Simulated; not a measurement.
# Ta: what the sphere radii change

How much do the results for Ta depend on the sphere radii?

Computed with an electronic-structure code (DFT, PBE, all-electron LAPW, scalar-relativistic, unless a step's input says otherwise).

2 further runs of the same task are left out: 2 that didn't finish. Runs told in other sessions of the task aren't counted.

## Step 1: The structure to begin with

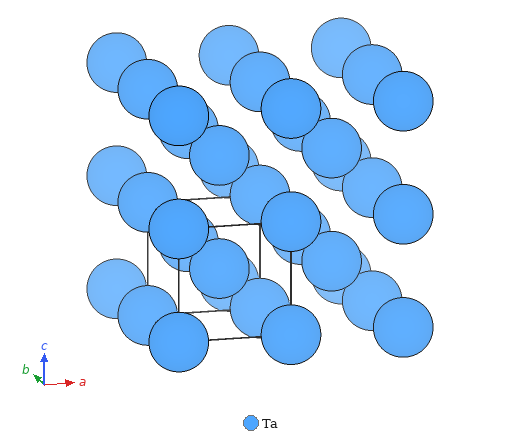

Start, viewed slightly off an axis; tantalum blue. 2×2×2 cells are drawn. Atoms on the faces are drawn again on the opposite ones. The cell drawn here is the conventional one.

Structure file:

```
CELL_PARAMETERS angstrom
-1.65128 1.65128 1.65128
1.65128 -1.65128 1.65128
1.65128 1.65128 -1.65128
ATOMIC_POSITIONS crystal
Ta 0.00000 0.00000 0.00000
```

The cell comes from a crystallographic database entry that wasn't checked; take it as a given geometry, which may be far from equilibrium.

## Step 2: With all sphere radii typed as 0.858 Å

Input file input.yaml:

```yaml
crystal:
  lattice:
    - [-1.65128, 1.65128, 1.65128]
    - [1.65128, -1.65128, 1.65128]
    - [1.65128, 1.65128, -1.65128]
  atoms:
    - { symbol: Ta, position: [0.0, 0.0, 0.0] }
kpoints:
  mp_grid: { grid: [17, 17, 17] }
scf:
  occupations: { method: fermi_dirac, width: 0.08 }
hamiltonian:
  xc: pbe
  pseudopotentials:
    kind: all_electron
    lapw: { basis_error: 0.0005, muffin_tin_radii: { Ta: 0.858 } }
output:
  forces: true
  stress: true
  eigenvalues: true
```

Started as:

```
$ dft run input.yaml --threads 1 --pin off --max-ram 2048MiB --backend cpu --events-out ev --progress --plain --runs-dir out
```

The program printed:

```text
LAPW: plane waves up to 16.292 Å⁻¹, error target 5.0e-4 eV per atom; small_component_spin mean_spin; Ta in spheres of 0.858 Å, 45 of its electrons in bands, Dirac shells []
Engine: dft
Pseudopotentials: kind: all_electron
Pseudopotential: Ta, LAPW, valence charge 45, Koelling and Harmon's equation, gaussian nucleus
Functional definition: PBE
  parameter kappa = 0.804
  parameter beta = 0.06672455060314922
  exchange = pbe_x(kappa = kappa, mu = beta*pi^2/3)
  correlation = pbe_c(beta = beta)
Crystal: 1 atoms, lattice volume = 18.010 Å³
Basis set: ecut = 1011.2880347288453 eV, 1289 PW (Γ), exchange–correlation at level 2
Bands: 27, of which v1, the nominal top of the filled ones, is band 23 counted from 1 (22 counted from 0)
Symmetry: 48 space group operations
Space group: Im-3m (ITA 229), of the structure as read, at distance tolerance 2.6e-5 Å
k-points: 165 of 4913
Non-local potential: Ta, projectors of the file, none
Initial density: superposition of atomic densities (chi_scale 0.1, normalization cell)
Initial wavefunctions: plane waves of lowest kinetic energy (no species holds an atomic orbital)
Functional: x = pbe(κ = 0.804, μ = 0.2195149727645171), c = pbe(β = 0.06672455060314922)
iter 1 solved again at ethr=7.79e-4 eV; its pass at ethr=1.00e-1 eV (dr2=3.50e-1 eV) is discarded
SCF iter   1: F=—  HF=-424569.255447 eV  |F-HF|=—  |Δ(HF+E_count)|=         —  Δρ=4.22e-2  dr2=3.50e-1  ethr=7.79e-4  ⟨swp⟩=2.0  Hψ=28317  notcnv=0
preconditioner: auto → Kerker (q_TF=auto, 3.178 Å⁻¹)  [metal: Δε(μ)=0.017 eV  Ē_g=24.527 eV  σ=0.080 eV  W_gap=0.05  n_scr=12 (ndim 8)  ℏωp=43.7 eV  f_vac=0.000  D(μ)=1.26/eV (n_scr^D=12)]
SCF iter   2: F=—  HF=-424569.161423 eV  |F-HF|=—  |Δ(HF+E_count)|=   9.40e-2  Δρ=2.69e-2  dr2=1.37e-1  ethr=7.79e-4  ⟨swp⟩=2.0  Hψ=13199  notcnv=0
SCF iter   3: F=—  HF=-424569.139817 eV  |F-HF|=—  |Δ(HF+E_count)|=   2.16e-2  Δρ=1.56e-2  dr2=4.95e-2  ethr=3.05e-4  ⟨swp⟩=2.0  Hψ=12952  notcnv=0
iter 4 solved again at ethr=3.56e-6 eV; its pass at ethr=1.10e-4 eV (dr2=1.60e-3 eV) is discarded
SCF iter   4: F=—  HF=-424569.118061 eV  |F-HF|=—  |Δ(HF+E_count)|=   2.18e-2  Δρ=3.32e-3  dr2=1.60e-3  ethr=3.56e-6  ⟨swp⟩=2.0  Hψ=22455  notcnv=0
SCF iter   5: F=—  HF=-424569.117315 eV  |F-HF|=—  |Δ(HF+E_count)|=         —  Δρ=4.25e-4  dr2=1.64e-5  ethr=3.55e-6  ⟨swp⟩=2.0  Hψ=12509  notcnv=0
the basis was enlarged: its passes take 51.6 KiB over the memory plan, 1 of 1 planned eigensolver slots
SCF iter   6: F=—  HF=-424569.117298 eV  |F-HF|=—  |Δ(HF+E_count)|=   1.76e-5  Δρ=1.05e-4  dr2=9.72e-7  ethr=3.65e-8  ⟨swp⟩=2.0  Hψ=12508  notcnv=0
SCF iter   7: F=-424569.117298 eV  HF=-424569.117298 eV  |F-HF|=2.50e-9  |Δ(HF+E_count)|=   6.39e-8  Δρ=1.39e-5  dr2=1.77e-8  ethr=2.16e-9  ⟨swp⟩=2.0  Hψ=12508  notcnv=0
SCF 1 converged in 7 iterations: F = -424569.117298 eV  dr2 = 1.77e-8
SCF converged after 7 iterations
Free energy (F): -424569.117298 eV
Harris-Foulkes:  -424569.117298 eV  (|F-HF|=2.50e-9)
Internal energy: -424569.089748 eV  (E = F + TS)
E sigma→0 (E₀):  -424569.103523 eV
Entropy (-TS):   -0.027550 eV (-27.550 meV/atom)
Fermi energy:    24.812016 eV
--- Per-component energies (eV) ---
  E_band       = -5086.605134
  E_kinetic    = 473935.787779
  E_xc         = -8623.679858
  E_electrostatic = -889881.197668  (all electrons and nuclei)
  E_smearing   = -0.027550  (= −TS)
  E_closure    = 0.000000  (closes the sum)
  E_atoms      = -424559.369556  (free atoms, spherical and without spin; not in F)
  Σ components = -424569.117298   (vs F -424569.117298, Δ=0.00e0)
  Basis errors (estimates in eV, not in F): energy 2.6e-4 per atom: plane waves 2.4e-4 (1.5e-4 summed), levels above the bands 2.2e-52, relativity 8.9e-8, radial functions 2.0e-5, core shells 2.6e-9; eigenvalues (radial functions only) 5.5e-6; not estimated: angular momenta, meshes, grids; target (lapw.basis_error) 5.0e-4; muffin-tin radii Ta 0.858 Å
--- Forces (eV/Å), atoms counted from 1 ---
  atom   1  Ta    -0.00000000     0.00000000     0.00000000
  max |Σ_I F_I| component: 1.63e-29 eV/Å
--- Stress (GPa, compression-positive) ---
        3.060257       0.000000       0.000000
        0.000000       3.060257      -0.000000
        0.000000      -0.000000       3.060257
  P = ⅓ Tr σ = 3.0603 GPa (30.603 kbar)
--- Band table (eV; the first three rows and the last of 165) ---
  k-point 0: bands = ["-509.0704", "-369.5881", "-369.5881", "-369.5881", "-191.1501", "-191.1501", "-191.1323", "-191.1323", "-191.1323", "-42.2884", "-8.2340", "-8.2340", "-8.2340", "5.9464", "5.9464", "5.9464", "5.9982", "5.9982", "5.9982", "6.0495", "16.9054", "25.5372", "25.5372", "25.5372", "28.8111", "28.8111", "39.4015"]
  k-point 1: bands = ["-509.0704", "-369.5881", "-369.5881", "-369.5881", "-191.1501", "-191.1501", "-191.1323", "-191.1323", "-191.1323", "-42.2845", "-8.2771", "-8.2473", "-8.2342", "5.9471", "5.9479", "5.9481", "5.9967", "5.9977", "5.9977", "6.0474", "17.0600", "25.4362", "25.5087", "25.6891", "28.6442", "28.8110", "39.5415"]
  k-point 2: bands = ["-509.0704", "-369.5881", "-369.5881", "-369.5881", "-191.1501", "-191.1501", "-191.1323", "-191.1323", "-191.1323", "-42.2734", "-8.3991", "-8.2852", "-8.2349", "5.9490", "5.9522", "5.9529", "5.9924", "5.9959", "5.9965", "6.0418", "17.5057", "25.1606", "25.3846", "26.1394", "28.3116", "28.8207", "39.8880"]
  k-point 164: bands = ["-509.0704", "-369.5881", "-369.5881", "-369.5881", "-191.1501", "-191.1501", "-191.1323", "-191.1323", "-191.1323", "-42.0878", "-9.0556", "-9.0480", "-9.0480", "5.9394", "5.9635", "5.9642", "5.9642", "6.0148", "6.0152", "6.0152", "21.0444", "21.0631", "31.1077", "31.1077", "31.5587", "33.1413", "34.0266"]
```

It took 88 s on 1 thread of AMD EPYC 7R43 (Zen 3), shared host; peak memory 0.96 GiB.

This run gives: pressure 3.06 GPa; no gap.

## Step 3: With all sphere radii typed as 1.03 Å

Changes to input.yaml since step 2:

```diff
@@ -15,3 +15,3 @@
     kind: all_electron
-    lapw: { basis_error: 0.0005, muffin_tin_radii: { Ta: 0.858 } }
+    lapw: { basis_error: 0.0005, muffin_tin_radii: { Ta: 1.03 } }
 output:
```

Started as:

```
$ dft run input.yaml --threads 1 --pin off --max-ram 2048MiB --backend cpu --events-out ev --progress --plain --runs-dir out
```

The program printed:

```text
LAPW: plane waves up to 13.085 Å⁻¹, error target 5.0e-4 eV per atom; small_component_spin mean_spin; Ta in spheres of 1.030 Å, 45 of its electrons in bands, Dirac shells []
[... 8 set-up lines as earlier in the session ...]
Crystal: 1 atoms, lattice volume = 18.010 Å³
Basis set: ecut = 652.3402218025315 eV, 675 PW (Γ), exchange–correlation at level 2
Bands: 27, of which v1, the nominal top of the filled ones, is band 23 counted from 1 (22 counted from 0)
[... 2 set-up lines as earlier in the session ...]
k-points: 165 of 4913
[... 4 set-up lines as earlier in the session ...]
iter 1 solved again at ethr=6.90e-4 eV; its pass at ethr=1.00e-1 eV (dr2=3.10e-1 eV) is discarded
SCF iter   1: F=—  HF=-424569.255526 eV  |F-HF|=—  |Δ(HF+E_count)|=         —  Δρ=4.08e-2  dr2=3.11e-1  ethr=6.90e-4  ⟨swp⟩=2.0  Hψ=27623  notcnv=0
preconditioner: auto → Kerker (q_TF=auto, 3.178 Å⁻¹)  [metal: Δε(μ)=0.017 eV  Ē_g=24.527 eV  σ=0.080 eV  W_gap=0.05  n_scr=12 (ndim 8)  ℏωp=43.7 eV  f_vac=0.000  D(μ)=1.26/eV (n_scr^D=12)]
SCF iter   2: F=—  HF=-424569.151683 eV  |F-HF|=—  |Δ(HF+E_count)|=   1.04e-1  Δρ=2.54e-2  dr2=1.23e-1  ethr=6.90e-4  ⟨swp⟩=2.0  Hψ=13198  notcnv=0
SCF iter   3: F=—  HF=-424569.136415 eV  |F-HF|=—  |Δ(HF+E_count)|=   1.53e-2  Δρ=1.58e-2  dr2=5.10e-2  ethr=2.74e-4  ⟨swp⟩=2.0  Hψ=12678  notcnv=0
SCF iter   4: F=—  HF=-424569.117615 eV  |F-HF|=—  |Δ(HF+E_count)|=   1.88e-2  Δρ=5.68e-3  dr2=6.64e-3  ethr=1.13e-4  ⟨swp⟩=2.0  Hψ=13182  notcnv=0
iter 5 solved again at ethr=1.46e-7 eV; its pass at ethr=1.48e-5 eV (dr2=6.56e-5 eV) is discarded
SCF iter   5: F=—  HF=-424569.117346 eV  |F-HF|=—  |Δ(HF+E_count)|=         —  Δρ=7.92e-4  dr2=6.57e-5  ethr=1.46e-7  ⟨swp⟩=2.0  Hψ=21719  notcnv=0
the basis was enlarged: its passes take 89.7 KiB over the memory plan, 1 of 1 planned eigensolver slots
SCF iter   6: F=—  HF=-424569.117339 eV  |F-HF|=—  |Δ(HF+E_count)|=   7.45e-6  Δρ=2.47e-4  dr2=6.31e-6  ethr=1.46e-7  ⟨swp⟩=2.0  Hψ=12508  notcnv=0
SCF iter   7: F=-424569.117339 eV  HF=-424569.117339 eV  |F-HF|=3.49e-9  |Δ(HF+E_count)|=   3.09e-8  Δρ=2.81e-5  dr2=6.55e-8  ethr=1.40e-8  ⟨swp⟩=2.0  Hψ=12508  notcnv=0
SCF 1 converged in 7 iterations: F = -424569.117339 eV  dr2 = 6.55e-8
SCF converged after 7 iterations
Free energy (F): -424569.117339 eV
Harris-Foulkes:  -424569.117339 eV  (|F-HF|=3.49e-9)
Internal energy: -424569.089789 eV  (E = F + TS)
E sigma→0 (E₀):  -424569.103564 eV
Entropy (-TS):   -0.027550 eV (-27.550 meV/atom)
Fermi energy:    24.812056 eV
--- Per-component energies (eV) ---
  E_band       = -5086.588449
  E_kinetic    = 473935.733620
  E_xc         = -8623.677792
  E_electrostatic = -889881.145617  (all electrons and nuclei)
  E_smearing   = -0.027550  (= −TS)
  E_closure    = 0.000000  (closes the sum)
  E_atoms      = -424559.369556  (free atoms, spherical and without spin; not in F)
  Σ components = -424569.117339   (vs F -424569.117339, Δ=0.00e0)
  Basis errors (estimates in eV, not in F): energy 2.2e-4 per atom: plane waves 2.0e-4 (1.2e-4 summed), levels above the bands 2.2e-52, relativity 4.5e-8, radial functions 2.1e-5, core shells 9.1e-12; eigenvalues (radial functions only) 1.8e-5; not estimated: angular momenta, meshes, grids; target (lapw.basis_error) 5.0e-4; muffin-tin radii Ta 1.030 Å
--- Forces (eV/Å), atoms counted from 1 ---
  atom   1  Ta    -0.00000000     0.00000000    -0.00000000
  max |Σ_I F_I| component: 1.13e-29 eV/Å
--- Stress (GPa, compression-positive) ---
        3.059780       0.000000       0.000000
        0.000000       3.059780      -0.000000
        0.000000      -0.000000       3.059780
  P = ⅓ Tr σ = 3.0598 GPa (30.598 kbar)
--- Band table (eV; the first three rows and the last of 165) ---
  k-point 0: bands = ["-509.0698", "-369.5876", "-369.5876", "-369.5876", "-191.1497", "-191.1497", "-191.1318", "-191.1318", "-191.1318", "-42.2882", "-8.2339", "-8.2339", "-8.2339", "5.9469", "5.9469", "5.9469", "5.9986", "5.9986", "5.9986", "6.0500", "16.9055", "25.5373", "25.5373", "25.5373", "28.8111", "28.8111", "39.4014"]
  k-point 1: bands = ["-509.0698", "-369.5876", "-369.5876", "-369.5876", "-191.1497", "-191.1497", "-191.1318", "-191.1318", "-191.1318", "-42.2843", "-8.2770", "-8.2471", "-8.2341", "5.9475", "5.9484", "5.9485", "5.9970", "5.9981", "5.9981", "6.0479", "17.0600", "25.4362", "25.5087", "25.6892", "28.6443", "28.8111", "39.5415"]
  k-point 2: bands = ["-509.0698", "-369.5876", "-369.5876", "-369.5876", "-191.1497", "-191.1497", "-191.1318", "-191.1318", "-191.1318", "-42.2732", "-8.3990", "-8.2850", "-8.2348", "5.9494", "5.9527", "5.9533", "5.9928", "5.9963", "5.9969", "6.0423", "17.5057", "25.1606", "25.3847", "26.1395", "28.3117", "28.8208", "39.8880"]
  k-point 164: bands = ["-509.0698", "-369.5876", "-369.5876", "-369.5876", "-191.1497", "-191.1497", "-191.1318", "-191.1318", "-191.1318", "-42.0876", "-9.0554", "-9.0479", "-9.0479", "5.9398", "5.9639", "5.9646", "5.9646", "6.0153", "6.0156", "6.0156", "21.0444", "21.0631", "31.1077", "31.1077", "31.5588", "33.1413", "34.0266"]
```

Wall time 47 s (1 thread of AMD EPYC 7R43 (Zen 3), shared host); peak memory 0.64 GiB.

Read from it: pressure 3.06 GPa; no gap.

## Step 4: With all sphere radii typed as 1.201 Å

Changes to input.yaml since step 3:

```diff
@@ -15,3 +15,3 @@
     kind: all_electron
-    lapw: { basis_error: 0.0005, muffin_tin_radii: { Ta: 1.03 } }
+    lapw: { basis_error: 0.0005, muffin_tin_radii: { Ta: 1.201 } }
 output:
```

Started as:

```
$ dft run input.yaml --threads 1 --pin off --max-ram 2048MiB --backend cpu --events-out ev --progress --plain --runs-dir out
```

The program printed:

```text
LAPW: plane waves up to 10.806 Å⁻¹, error target 5.0e-4 eV per atom; small_component_spin mean_spin; Ta in spheres of 1.201 Å, 45 of its electrons in bands, Dirac shells []
[... 8 set-up lines as earlier in the session ...]
Crystal: 1 atoms, lattice volume = 18.010 Å³
Basis set: ecut = 444.8986489407659 eV, 381 PW (Γ), exchange–correlation at level 2
Bands: 27, of which v1, the nominal top of the filled ones, is band 23 counted from 1 (22 counted from 0)
[... 2 set-up lines as earlier in the session ...]
k-points: 165 of 4913
[... 4 set-up lines as earlier in the session ...]
iter 1 solved again at ethr=5.04e-4 eV; its pass at ethr=1.00e-1 eV (dr2=2.27e-1 eV) is discarded
SCF iter   1: F=—  HF=-424569.255543 eV  |F-HF|=—  |Δ(HF+E_count)|=         —  Δρ=3.71e-2  dr2=2.27e-1  ethr=5.04e-4  ⟨swp⟩=2.4  Hψ=27367  notcnv=0
preconditioner: auto → Kerker (q_TF=auto, 3.178 Å⁻¹)  [metal: Δε(μ)=0.017 eV  Ē_g=24.527 eV  σ=0.080 eV  W_gap=0.05  n_scr=12 (ndim 8)  ℏωp=43.7 eV  f_vac=0.000  D(μ)=1.26/eV (n_scr^D=12)]
SCF iter   2: F=—  HF=-424569.141038 eV  |F-HF|=—  |Δ(HF+E_count)|=   1.15e-1  Δρ=2.20e-2  dr2=8.65e-2  ethr=5.04e-4  ⟨swp⟩=2.0  Hψ=13962  notcnv=0
SCF iter   3: F=—  HF=-424569.129183 eV  |F-HF|=—  |Δ(HF+E_count)|=   1.19e-2  Δρ=1.45e-2  dr2=4.06e-2  ethr=1.92e-4  ⟨swp⟩=2.0  Hψ=13317  notcnv=0
SCF iter   4: F=—  HF=-424569.116463 eV  |F-HF|=—  |Δ(HF+E_count)|=   1.27e-2  Δρ=7.05e-3  dr2=1.05e-2  ethr=9.02e-5  ⟨swp⟩=2.0  Hψ=13226  notcnv=0
iter 5 solved again at ethr=4.09e-7 eV; its pass at ethr=2.33e-5 eV (dr2=1.84e-4 eV) is discarded
SCF iter   5: F=—  HF=-424569.117345 eV  |F-HF|=—  |Δ(HF+E_count)|=         —  Δρ=1.24e-3  dr2=1.84e-4  ethr=4.09e-7  ⟨swp⟩=2.0  Hψ=22559  notcnv=0
the basis was enlarged: its passes take 142.3 KiB over the memory plan, 1 of 1 planned eigensolver slots
SCF iter   6: F=—  HF=-424569.117363 eV  |F-HF|=—  |Δ(HF+E_count)|=   1.85e-5  Δρ=3.62e-4  dr2=1.34e-5  ethr=4.09e-7  ⟨swp⟩=2.0  Hψ=13333  notcnv=0
SCF iter   7: F=—  HF=-424569.117365 eV  |F-HF|=—  |Δ(HF+E_count)|=   1.70e-6  Δρ=4.05e-5  dr2=1.59e-7  ethr=2.98e-8  ⟨swp⟩=2.0  Hψ=13333  notcnv=0
SCF iter   8: F=-424569.117365 eV  HF=-424569.117365 eV  |F-HF|=9.90e-10  |Δ(HF+E_count)|=   3.89e-8  Δρ=6.02e-6  dr2=2.60e-9  ethr=3.53e-10  ⟨swp⟩=3.0  Hψ=13539  notcnv=0
SCF 1 converged in 8 iterations: F = -424569.117365 eV  dr2 = 2.60e-9
SCF converged after 8 iterations
Free energy (F): -424569.117365 eV
Harris-Foulkes:  -424569.117365 eV  (|F-HF|=9.90e-10)
Internal energy: -424569.089815 eV  (E = F + TS)
E sigma→0 (E₀):  -424569.103590 eV
Entropy (-TS):   -0.027550 eV (-27.550 meV/atom)
Fermi energy:    24.812022 eV
--- Per-component energies (eV) ---
  E_band       = -5086.602399
  E_kinetic    = 473935.841122
  E_xc         = -8623.680607
  E_electrostatic = -889881.250330  (all electrons and nuclei)
  E_smearing   = -0.027550  (= −TS)
  E_closure    = 0.000000  (closes the sum)
  E_atoms      = -424559.369556  (free atoms, spherical and without spin; not in F)
  Σ components = -424569.117365   (vs F -424569.117365, Δ=0.00e0)
  Basis errors (estimates in eV, not in F): energy 2.0e-4 per atom: plane waves 1.8e-4 (1.0e-4 summed), levels above the bands 2.2e-52, relativity 1.3e-8, radial functions 1.8e-5, core shells 1.2e-11; eigenvalues (radial functions only) 2.1e-6; not estimated: angular momenta, meshes, grids; target (lapw.basis_error) 5.0e-4; muffin-tin radii Ta 1.201 Å
--- Forces (eV/Å), atoms counted from 1 ---
  atom   1  Ta     0.00000000     0.00000000     0.00000000
  max |Σ_I F_I| component: 1.12e-30 eV/Å
--- Stress (GPa, compression-positive) ---
        3.060274      -0.000000       0.000000
       -0.000000       3.060274       0.000000
        0.000000       0.000000       3.060274
  P = ⅓ Tr σ = 3.0603 GPa (30.603 kbar)
--- Band table (eV; the first three rows and the last of 165) ---
  k-point 0: bands = ["-509.0702", "-369.5881", "-369.5881", "-369.5881", "-191.1501", "-191.1501", "-191.1322", "-191.1322", "-191.1322", "-42.2884", "-8.2340", "-8.2340", "-8.2340", "5.9465", "5.9465", "5.9465", "5.9982", "5.9982", "5.9982", "6.0496", "16.9055", "25.5372", "25.5372", "25.5372", "28.8111", "28.8111", "39.4015"]
  k-point 1: bands = ["-509.0702", "-369.5881", "-369.5881", "-369.5881", "-191.1501", "-191.1501", "-191.1322", "-191.1322", "-191.1322", "-42.2845", "-8.2771", "-8.2473", "-8.2342", "5.9472", "5.9480", "5.9482", "5.9967", "5.9977", "5.9978", "6.0475", "17.0600", "25.4362", "25.5087", "25.6891", "28.6442", "28.8110", "39.5415"]
  k-point 2: bands = ["-509.0702", "-369.5881", "-369.5881", "-369.5881", "-191.1501", "-191.1501", "-191.1322", "-191.1322", "-191.1322", "-42.2734", "-8.3991", "-8.2851", "-8.2349", "5.9491", "5.9523", "5.9530", "5.9925", "5.9960", "5.9965", "6.0419", "17.5057", "25.1606", "25.3846", "26.1394", "28.3116", "28.8207", "39.8881"]
  k-point 164: bands = ["-509.0702", "-369.5881", "-369.5881", "-369.5881", "-191.1501", "-191.1501", "-191.1322", "-191.1322", "-191.1322", "-42.0878", "-9.0556", "-9.0480", "-9.0480", "5.9395", "5.9636", "5.9642", "5.9642", "6.0149", "6.0153", "6.0153", "21.0444", "21.0631", "31.1077", "31.1077", "31.5587", "33.1413", "34.0266"]
```

Wall time 35 s (1 thread of AMD EPYC 7R43 (Zen 3), shared host); peak memory 0.49 GiB.

Result: pressure 3.06 GPa; no gap.

## Step 5: The sweep in one table

```
                sphere radius (Å)  energy from the first row (meV/atom)  pressure (GPa)  SCF cycles, by the record's count  time
all sphere radii typed as 0.858 Å                                  0.00            3.06                                  7  88 s
 all sphere radii typed as 1.03 Å                                 -0.04            3.06                                  7  47 s
all sphere radii typed as 1.201 Å                                 -0.07            3.06                                  8  35 s
```

Energies are those extrapolated to zero smearing.

## Step 6: Results

| quantity | value |
| --- | --- |
| largest change of energy from «all sphere radii typed as 0.858 Å» (zero smearing) | -0.1 meV/atom (all sphere radii typed as 1.201 Å) |
| pressure, in all runs (LAPW) | 3.06 GPa |

Across the runs the energy spans 0.1 meV/atom. A complete basis would give the same answer for any radius, so the spread shows part of the basis error. The pressure spans under 0.01 GPa (LAPW). Spin-orbit coupling is left out, though the cell holds Ta; in elements this heavy it can shift bands and gaps by tenths of an eV.
